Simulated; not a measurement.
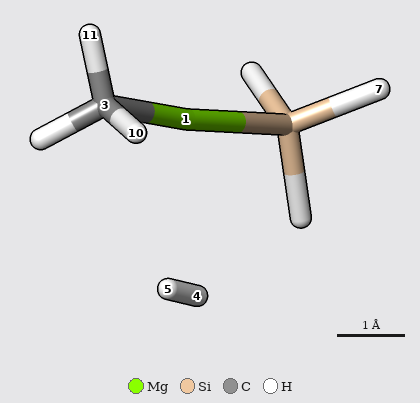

Figure 1. The input geometry (stick view, seen at a tilt; atoms are numbered from 1 in the order of the input). Sticks mark near contacts. Bond lengths as drawn: C–H 1.09 to 1.10 Å, C–Mg 2.08 Å, H–H 0.75 Å, H–Si 1.50 Å and Mg–Si 2.58 Å.

**Run report: CH₈MgSi, nudged elastic band**

System: CH₈MgSi.
Method: RKS PBE0-D4/def2-SVP.

Figures and captions count atoms from 1; the log counts them from 0 in places.

Output:
```
Functional definition: PBE0
  name "PBE0"
  cite "Adamo & Barone, J. Chem. Phys. 110, 6158 (1999) doi:10.1063/1.478522"
  cite "Perdew, Burke & Ernzerhof, Phys. Rev. Lett. 77, 3865 (1996) doi:10.1103/PhysRevLett.77.3865"
  parent pbe
  parameter a = 0.25
  parameter kappa = 0.804
  parameter beta = 0.06672455060314922
  exchange = (1 - a)*pbe_x(kappa = kappa, mu = beta*pi^2/3) + a*exact_x
  correlation = pbe_c(beta = beta)
923 factors; integrals over basis functions are off by at most 3.4e-4 eV
mean field evaluation 1: about -14469.0317 eV, gradient 4.8e1 eV
mean field evaluation 2: about -14464.0498 eV, gradient 5.9e1 eV
mean field evaluation 4: about -14475.1685 eV, gradient 1.8e0 eV
mean field evaluation 8: about -14475.2080 eV, gradient 5.1e-2 eV
mean field -14475.20797588 eV, -531.9540814653 hartree, gradient 4.9e-5 eV, S^2 0.000000; 0 other end points of the search recorded, 0 dependent functions left out
the calculation of the forces begins
reference -14475.20801320 eV, -531.9540828368 hartree; 20, 20 occupied and 70, 70 virtual orbitals, 923 factors
923 factors; integrals over basis functions are off by at most 9.0e-4 eV
mean field evaluation 16: about -14469.2559 eV, gradient 4.7e1 eV
mean field -14475.13188623 eV, -531.9512852221 hartree, gradient 3.5e-5 eV, S^2 0.000000; 0 other end points of the search recorded, 0 dependent functions left out
[... from here on the field's lines of each further geometry are left out, up to the last ...]
WARN: NEB end point (image 0): max|allowed force component| = 3.401e-1 eV/Å (the criterion of neb.relax_end_points is 1.000e-2). That is over neb.f_tol: it is no minimum, so the barrier can be far off. Relax it first
WARN: NEB end point (image 6): max|allowed force component| = 2.632e-1 eV/Å (the criterion of neb.relax_end_points is 1.000e-2). That is over neb.f_tol: it is no minimum, so the barrier can be far off. Relax it first
NEB iter   1: max|band force component| = 3.180e0 eV/Å  barrier→ = 3.6106 eV  barrier← = 3.5592 eV  Δτ_max = 0.2000 Å  (172 SCF iters)
NEB iter   2: max|band force component| = 2.845e0 eV/Å  barrier→ = 2.4977 eV  barrier← = 2.4463 eV  Δτ_max = 0.2000 Å  (140 SCF iters)
NEB iter   3: max|band force component| = 9.165e0 eV/Å  barrier→ = 1.9845 eV  barrier← = 1.9332 eV  Δτ_max = 0.1015 Å  (138 SCF iters)
NEB iter   4: max|band force component| = 8.723e-1 eV/Å  barrier→ = 1.7243 eV  barrier← = 1.6729 eV  Δτ_max = 0.2000 Å  (136 SCF iters)
NEB iter   5: max|band force component| = 6.449e-1 eV/Å  barrier→ = 1.4137 eV  barrier← = 1.3624 eV  Δτ_max = 0.2000 Å  (135 SCF iters)
NEB iter   6: max|band force component| = 7.553e-1 eV/Å  barrier→ = 1.2298 eV  barrier← = 1.1784 eV  Δτ_max = 0.1033 Å  (132 SCF iters)
NEB iter   7: max|band force component| = 7.591e-1 eV/Å  barrier→ = 0.9808 eV  barrier← = 0.9295 eV  CI = image 3  Δτ_max = 0.1986 Å  (138 SCF iters)
NEB iter   8: max|band force component| = 6.287e-1 eV/Å  barrier→ = 1.2791 eV  barrier← = 1.2278 eV  CI = image 3  Δτ_max = 0.2000 Å  (137 SCF iters)
NEB iter   9: max|band force component| = 7.370e-1 eV/Å  barrier→ = 1.4335 eV  barrier← = 1.3822 eV  CI = image 3  Δτ_max = 0.0992 Å  (136 SCF iters)
NEB iter  10: max|band force component| = 2.642e-1 eV/Å  barrier→ = 1.3684 eV  barrier← = 1.3171 eV  CI = image 3  Δτ_max = 0.2000 Å  (138 SCF iters)
NEB iter  11: max|band force component| = 2.785e-1 eV/Å  barrier→ = 1.3312 eV  barrier← = 1.2799 eV  CI = image 3  Δτ_max = 0.0657 Å  (136 SCF iters)
NEB iter  12: max|band force component| = 1.603e-1 eV/Å  barrier→ = 1.3179 eV  barrier← = 1.2665 eV  CI = image 3  Δτ_max = 0.0947 Å  (138 SCF iters)
NEB iter  13: max|band force component| = 1.213e-1 eV/Å  barrier→ = 1.3160 eV  barrier← = 1.2647 eV  CI = image 3  Δτ_max = 0.0551 Å  (138 SCF iters)
NEB iter  14: max|band force component| = 9.891e-2 eV/Å  barrier→ = 1.3155 eV  barrier← = 1.2641 eV  CI = image 3  Δτ_max = 0.0376 Å  (136 SCF iters)
the calculation of the forces begins
reference -14475.13633647 eV, -531.9514487655 hartree; 20, 20 occupied and 70, 70 virtual orbitals, 923 factors
these checks for a lower state are left out or cut short: stability, starts, cluster_reference, orbital_swaps, neighbouring_geometries, increment
923 factors; integrals over basis functions are off by at most 8.2e-4 eV
mean field -14475.13716462 eV, -531.9514791995 hartree, gradient 8.8e-6 eV, S^2 0.000000; 0 other end points of the search recorded, 0 dependent functions left out
the calculation of the forces begins
reference -14475.13720346 eV, -531.9514806266 hartree; 20, 20 occupied and 70, 70 virtual orbitals, 923 factors
NEB iter  15: max|band force component| = 2.544e-2 eV/Å  barrier→ = 1.3134 eV  barrier← = 1.2620 eV  CI = image 3  CI's point: of a kind that is not told: the force calls were inconclusive, a negative curvature could not be distinguished from the path's own, the only one lies far off the path, or fixed occupations may fill a level only in part  Δτ_max = 0.0000 Å  (939 SCF iters)
```

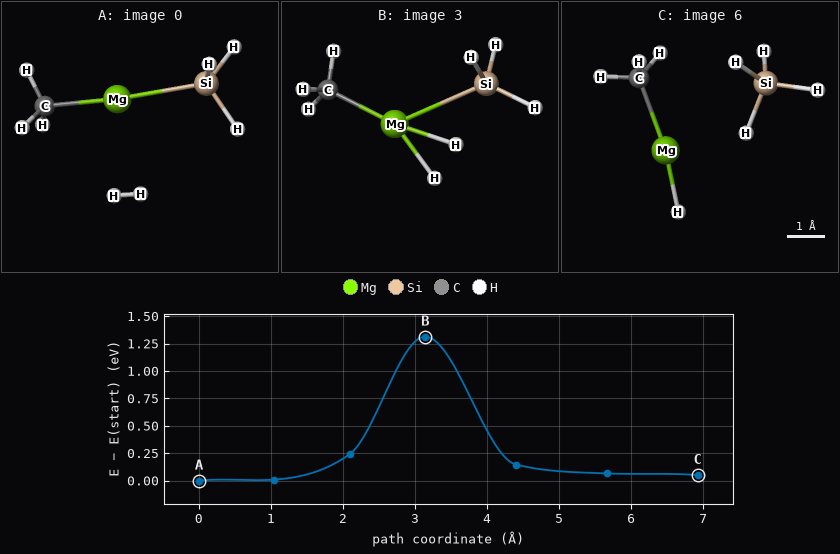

Figure 2. Images of the last band (counted from 0; ball-and-stick, seen at a tilt) above the energy along the path; the line is a cubic interpolation that uses the forces. The highest image is number 3, 1.313 eV above the start and 1.262 eV above the end (the climbing image); the end lies 0.051 eV above the start. The path is 6.92 Å long. The band converged in 15 iterations. The end points carry forces over 0.1 eV/Å, so they aren't fully relaxed minima and the barriers are approximate.

```
Total energy: -14474.02432568 eV, -531.9105831226 hartree
Atom 0 at    -0.879880     0.095578    -0.151415 Å, force    -0.003955    -0.004346    -0.008995 eV/Å
Atom 1 at     1.396022     0.249513     1.587328 Å, force    -0.011342    -0.010381     0.010808 eV/Å
Atom 2 at    -1.033624    -0.479975    -2.149257 Å, force    -0.025301     0.018331    -0.004758 eV/Å
Atom 3 at    -0.480567     0.549706     1.557991 Å, force     0.004629    -0.002907    -0.009985 eV/Å
Atom 4 at    -1.589446     0.694017     1.433120 Å, force     0.002284    -0.000750     0.002154 eV/Å
Atom 5 at     1.507087     0.606305     3.039944 Å, force    -0.001123     0.000811    -0.002580 eV/Å
Atom 6 at     2.310890     1.179982     0.842122 Å, force     0.008436     0.010455    -0.008050 eV/Å
Atom 7 at     1.958713    -1.137905     1.441975 Å, force    -0.000972     0.000290     0.001820 eV/Å
Atom 8 at    -2.002269    -0.963867    -2.357317 Å, force     0.009716     0.001510     0.009767 eV/Å
Atom 9 at    -0.951751     0.393292    -2.818649 Å, force     0.008405    -0.010433     0.010787 eV/Å
Atom 10 at    -0.235174    -1.186746    -2.425840 Å, force     0.009225    -0.002580    -0.000970 eV/Å
Dipole moment:    -0.217931     0.007605    -0.096603 e Å
```

The last band as extended XYZ (Å, eV, eV/Å):
```
11
Properties=species:S:1:pos:R:3:forces:R:3 image=0 energy=-14475.33767
Mg    0.0626   -0.2169   -0.3993    0.0669  -0.0066   0.0424
Si    2.0637   -0.2478    1.2350   -0.0817   0.0016  -0.0642
C    -1.4658   -0.2719   -1.8148    0.1782   0.0063   0.1647
H    -1.1966    1.1801    1.4658    0.3324   0.0209   0.3391
H    -1.7298    1.1543    0.9376   -0.3401  -0.0126  -0.3286
H     1.7204    0.2953    2.5879   -0.0392   0.0524   0.1251
H     3.2300    0.5675    0.7722    0.1058   0.0801  -0.0508
H     2.6152   -1.6150    1.4905    0.0459  -0.1329   0.0192
H    -2.3684   -0.7525   -1.4213   -0.2501  -0.1294   0.0979
H    -1.7557    0.7332   -2.1404   -0.0857   0.2691  -0.0948
H    -1.1755   -0.8264   -2.7131    0.0677  -0.1489  -0.2499
11
Properties=species:S:1:pos:R:3:forces:R:3 image=1 energy=-14475.32794
Mg    0.0020   -0.1572   -0.4311    0.0205  -0.0128  -0.0112
Si    1.9267   -0.0873    1.2961    0.0188  -0.0092   0.0235
C    -1.3380   -0.3496   -2.0266    0.0077  -0.0066  -0.0089
H    -1.1360    0.9543    1.7467   -0.0107   0.0074   0.0060
H    -1.8151    1.0484    1.4098   -0.0227  -0.0033  -0.0239
H     1.5189    0.4253    2.6533   -0.0035  -0.0072  -0.0250
H     3.0678    0.7941    0.8669    0.0123  -0.0050   0.0118
H     2.5348   -1.4405    1.5492    0.0113   0.0167   0.0081
H    -2.3760   -0.5698   -1.7249   -0.0011   0.0069   0.0247
H    -1.3702    0.5580   -2.6543   -0.0103   0.0103   0.0050
H    -1.0150   -1.1760   -2.6850   -0.0223   0.0028  -0.0103
11
Properties=species:S:1:pos:R:3:forces:R:3 image=2 energy=-14475.09560
Mg   -0.3747    0.0074   -0.2289    0.2501  -0.0841  -0.0731
Si    1.6527    0.0585    1.3740    0.0881  -0.0416  -0.0696
C    -1.2098   -0.4048   -2.0944   -0.0172   0.0112  -0.0087
H    -0.9302    0.7977    1.7344   -0.2792   0.0973   0.0951
H    -1.6830    0.9360    1.6147   -0.1253   0.0487   0.0493
H     1.5203    0.5028    2.8089   -0.0952  -0.0029  -0.0700
H     2.7164    0.9438    0.7882    0.1360  -0.0277   0.0377
H     2.2310   -1.3263    1.4426    0.1551  -0.0173   0.0442
H    -2.2439   -0.7770   -2.1559   -0.0295   0.0175   0.0533
H    -1.1245    0.4575   -2.7783   -0.0321   0.0039   0.0030
H    -0.5543   -1.1956   -2.5052   -0.0508  -0.0051  -0.0612
11
Properties=species:S:1:pos:R:3:forces:R:3 image=3 energy=-14474.02429
Mg   -0.8799    0.0956   -0.1514   -0.0040  -0.0043  -0.0090
Si    1.3960    0.2495    1.5873   -0.0113  -0.0104   0.0108
C    -1.0336   -0.4800   -2.1493   -0.0253   0.0183  -0.0048
H    -0.4806    0.5497    1.5580    0.0046  -0.0029  -0.0100
H    -1.5894    0.6940    1.4331    0.0023  -0.0008   0.0022
H     1.5071    0.6063    3.0399   -0.0011   0.0008  -0.0026
H     2.3109    1.1800    0.8421    0.0084   0.0105  -0.0080
H     1.9587   -1.1379    1.4420   -0.0010   0.0003   0.0018
H    -2.0023   -0.9639   -2.3573    0.0097   0.0015   0.0098
H    -0.9518    0.3933   -2.8186    0.0084  -0.0104   0.0108
H    -0.2352   -1.1867   -2.4258    0.0092  -0.0026  -0.0010
11
Properties=species:S:1:pos:R:3:forces:R:3 image=4 energy=-14475.19032
Mg   -1.5479    0.0258   -0.2780   -0.1293   0.0080   0.0015
Si    1.4221    0.4382    1.7862    0.0107   0.0033   0.0147
C    -0.8410   -0.5890   -2.1550   -0.0085   0.0103  -0.0066
H    -0.0251    0.4702    1.3845    0.1272  -0.0117  -0.0178
H    -2.4136    0.5018    1.1203   -0.1082  -0.0071  -0.0418
H     1.4721    0.8057    3.2280    0.0440   0.0028   0.0218
H     2.1776    1.4214    0.9595    0.0121   0.0035  -0.0041
H     1.9561   -0.9369    1.5711    0.0063  -0.0044  -0.0025
H    -1.6068   -1.2348   -2.6224    0.0192  -0.0099  -0.0243
H    -0.6925    0.2632   -2.8421    0.0138  -0.0035   0.0170
H     0.0991   -1.1657   -2.1520    0.0127   0.0087   0.0422
11
Properties=species:S:1:pos:R:3:forces:R:3 image=5 energy=-14475.27160
Mg   -1.8409   -0.0619   -0.3075   -0.0065  -0.0011  -0.0014
Si    1.3178    0.5154    1.5971    0.0031   0.0007  -0.0048
C    -0.5944   -0.6348   -1.8975    0.0011   0.0073   0.0047
H    -0.1574    0.5855    1.3317   -0.0036   0.0002  -0.0008
H    -3.0015    0.3603    0.8751   -0.0146  -0.0007  -0.0021
H     1.5474    0.9718    2.9976    0.0063  -0.0016  -0.0074
H     2.0206    1.4078    0.6329   -0.0030  -0.0045  -0.0079
H     1.7674   -0.8952    1.4281   -0.0027  -0.0042  -0.0073
H    -1.1183   -1.3117   -2.5960    0.0095   0.0010   0.0046
H    -0.2552    0.2300   -2.4953    0.0057  -0.0004   0.0122
H     0.3145   -1.1674   -1.5661    0.0047   0.0034   0.0101
11
Properties=species:S:1:pos:R:3:forces:R:3 image=6 energy=-14475.28633
Mg   -1.7901    0.0119   -0.4279   -0.1562   0.0264   0.0364
Si    1.0409    0.4451    1.5116   -0.0104   0.0091   0.0222
C    -0.2435   -0.5865   -1.7005   -0.1617   0.0747   0.1703
H    -0.4514    0.5580    1.4410   -0.1071   0.0096  -0.0017
H    -3.2170    0.4443    0.4116    0.0119   0.0018   0.0074
H     1.4434    0.9080    2.8621    0.0459   0.0455   0.1349
H     1.6353    1.3101    0.4671    0.0634   0.0876  -0.1108
H     1.4216   -0.9722    1.3135    0.0411  -0.1471  -0.0242
H    -0.6427   -0.9201   -2.6650   -0.0951  -0.0919  -0.2632
H     0.4631    0.2225   -1.9162    0.2011   0.2127  -0.0690
H     0.3404   -1.4212   -1.2974    0.1671  -0.2283   0.0976
```

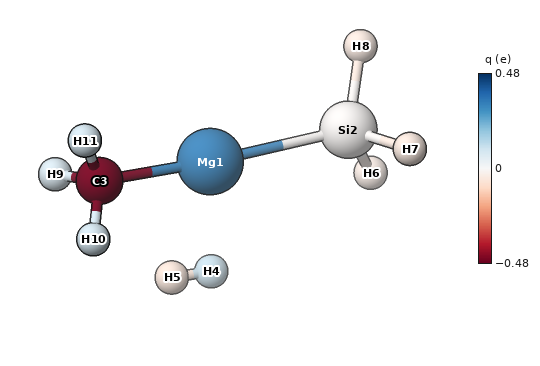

Figure 3. Mulliken charges, as the colour of each atom (ball-and-stick view, seen at a tilt; atoms are numbered from 1 in the order of the input). By element: Mg +0.33, Si −0.01, C −0.45 and H −0.07 to +0.12 e.

This output came from the following input.

Input file:
```yaml
crystal:
  periodic: [false, false, false]
  atoms:
    - {symbol: Mg, position_ang: [0.062556, -0.216948, -0.399317]}
    - {symbol: Si, position_ang: [2.063680, -0.247824, 1.234953]}
    - {symbol: C, position_ang: [-1.465809, -0.271934, -1.814769]}
    - {symbol: H, position_ang: [-1.196600, 1.180136, 1.465794]}
    - {symbol: H, position_ang: [-1.729806, 1.154328, 0.937562]}
    - {symbol: H, position_ang: [1.720381, 0.295289, 2.587884]}
    - {symbol: H, position_ang: [3.230035, 0.567498, 0.772154]}
    - {symbol: H, position_ang: [2.615158, -1.615003, 1.490498]}
    - {symbol: H, position_ang: [-2.368413, -0.752460, -1.421287]}
    - {symbol: H, position_ang: [-1.755725, 0.733241, -2.140382]}
    - {symbol: H, position_ang: [-1.175456, -0.826423, -2.713089]}
basis:
  gaussian: {orbitals: def2-SVP}
hamiltonian: {xc: pbe0, dispersion: d4}
neb:
  images: 5
  climbing: true
  max_iterations: 40
  initial_path: idpp
  final_atoms:
    - {symbol: Mg, position_ang: [-1.745094, 0.533227, 0.240424]}
    - {symbol: Si, position_ang: [1.566283, -0.046747, 1.054112]}
    - {symbol: C, position_ang: [-0.954683, -0.270256, -1.520062]}
    - {symbol: H, position_ang: [0.236534, 0.458101, 1.525047]}
    - {symbol: H, position_ang: [-2.620545, 1.204939, 1.548242]}
    - {symbol: H, position_ang: [2.511290, 0.110922, 2.186518]}
    - {symbol: H, position_ang: [2.002784, 0.766033, -0.104048]}
    - {symbol: H, position_ang: [1.430779, -1.474517, 0.685625]}
    - {symbol: H, position_ang: [-1.730747, -0.356637, -2.288942]}
    - {symbol: H, position_ang: [-0.157882, 0.348929, -1.946536]}
    - {symbol: H, position_ang: [-0.538718, -1.274095, -1.380380]}
```

Launched with:
```bash
dft run in.yaml --threads 4 --pin off --events-out ev --progress --plain --max-ram 9574MiB
```

Key numbers:

| quantity | value |
| --- | --- |
| outcome | converged |
| highest image above the start | 1.313 eV |
| highest image above the end | 1.262 eV |
| dipole moment (one image of the band) | 1.15 D |
| hardware | 4 threads of Arm Neoverse V1, 23 GiB of memory available, shared host |
| wall time | 1.9 min (CPU time 6.9 min) |
| peak memory | 0.49 GiB |
